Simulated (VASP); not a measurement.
# Magnetic order in a calculation of Pr

Pr (space group Cmcm, No. 63). Collinear spins, PBE in VASP. Red arrows stand for moments up, blue ones for moments down; the arrows' direction in space is only a way to draw them. Thin lines mark a cell that repeats in the calculation.

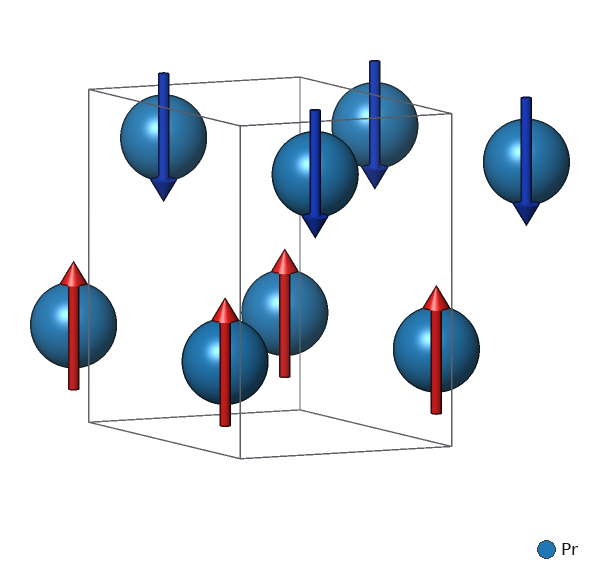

The Pr atoms carry 2.17 μB each, as VASP attributes them to the atoms. Counted once each, as many moments point up as down, so the order is antiferromagnetic; the picture shows some atoms more than once. Seen from any one Pr atom, all six Pr at 3.69 Å are antiparallel; all six Pr at 3.79 Å are parallel; all four Pr at 5.28 Å are antiparallel. Whether this order is the lowest in energy takes runs of other orders to tell.

The underlying crystal structure is not the ambient form of Pr, or its cell was measured under non-ambient conditions.

The run (VASP, SCF, PBE, spin-polarised, Pr, 2 atoms, k-mesh 5×5×3, cutoff 410 eV) took 3 min on 1 MPI rank of AMD EPYC 7R43 (Zen 3), shared host.
